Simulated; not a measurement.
**Single-point calculation, with input and output: CF3 (charge +1)**

The run: single-point calculation of CF3, charge +1. Method and program: RKS wB97M-V/def2-TZVPP.

The geometry is a minimum found at another level. The geometry comes from this level: PBE0-D4/def2-TZVP.

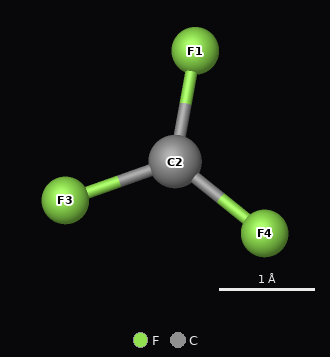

The input geometry (ball-and-stick view, seen at a tilt; atoms are numbered from 1 in the order of the input).

**Input file**
```yaml
crystal:
  periodic: [false, false, false]
  atoms:
    - {symbol: F, position_ang: [0.698592, -0.114630, 1.005430]}
    - {symbol: C, position_ang: [0.000002, 0.000001, -0.000001]}
    - {symbol: F, position_ang: [-0.609544, -0.973367, -0.439397]}
    - {symbol: F, position_ang: [-0.089041, 1.087997, -0.566032]}
basis:
  gaussian: {orbitals: def2-TZVPP}
total_charge: 1
hamiltonian: {xc: {name: wB97M-V}}
```

Launch command:
```bash
dft run in.yaml --threads 2 --pin off --events-out ev --progress --plain --max-ram 4352MiB
```

**Output**
```
Functional definition: wB97M-V
  name "wB97M-V"
  cite "Mardirossian & Head-Gordon, J. Chem. Phys. 144, 214110 (2016) doi:10.1063/1.4952647"
  cite "Becke, J. Chem. Phys. 107, 8554 (1997) doi:10.1063/1.475007"
  cite "Vydrov & Van Voorhis, J. Chem. Phys. 133, 244103 (2010) doi:10.1063/1.3521275"
  # Of w^i u^j: cxij and so on, Table III.
  parameter omega = 0.3/bohr
  parameter cx = 0.15
  parameter cx01 = 1.007
  parameter cx10 = 0.259
  parameter css00 = 0.443
  parameter css04 = -1.437
  parameter css10 = -4.535
  parameter css20 = -3.390
  parameter css43 = 4.278
  parameter cos00 = 1.000
  parameter cos10 = 1.358
  parameter cos20 = 2.924
  parameter cos21 = -8.812
  parameter cos60 = -1.390
  parameter cos61 = 9.142
  parameter b = 6.0
  parameter c = 0.01
  gx(w, u) = 1 - cx + cx01*u + cx10*w
  gss(w, u) = css00 + css04*u^4 + css10*w + css20*w^2 + css43*w^4*u^3
  gos(w, u) = cos00 + cos10*w + (cos20 + cos21*u)*w^2 + (cos60 + cos61*u)*w^6
  exchange = spin_sum(e_x_unif_sr(omega)*gx(b97_w, b97_u_x)) + cx*exact_x_sr(omega) + exact_x_lr(omega)
  correlation = spin_sum(e_c_pw_mod_same_spin*gss(b97_w, b97_u_same))
      + integral(e_c_pw_mod_opposite_spin*gos(b97_w_opposite, b97_u_opposite)) + vv10(b, c)
648 factors; their error is unknown
120 factors; integrals over basis functions are off by at most 6.1e-6 eV
mean field evaluation 1: about -9173.0984 eV, gradient 6.7e1 eV
mean field evaluation 2: about -9171.9236 eV, gradient 7.6e1 eV
mean field evaluation 4: about -9178.6936 eV, gradient 8.1e-1 eV
mean field evaluation 8: about -9178.7170 eV, gradient 2.6e-1 eV
mean field evaluation 16: about -9178.7171 eV, gradient 2.2e-5 eV
mean field -9178.71709496 eV, -337.3116316818 hartree, gradient 2.2e-5 eV, S^2 0.000000; 0 other end points of the search recorded, 0 dependent functions left out
reference -9178.71711313 eV, -337.3116323495 hartree; 16, 16 occupied and 108, 108 virtual orbitals, 648 factors
Total energy: -9178.71711313 eV, -337.3116323495 hartree
```

**Results in brief**

- outcome: converged
- total energy: −9178.7171 eV
- SCF solution under orbital rotations: stable
- hardware: 2 threads of Arm Neoverse V1, 23 GiB of memory available, shared host
- wall time: 3.6 s (CPU time 6.6 s)
- peak memory: 0.21 GiB
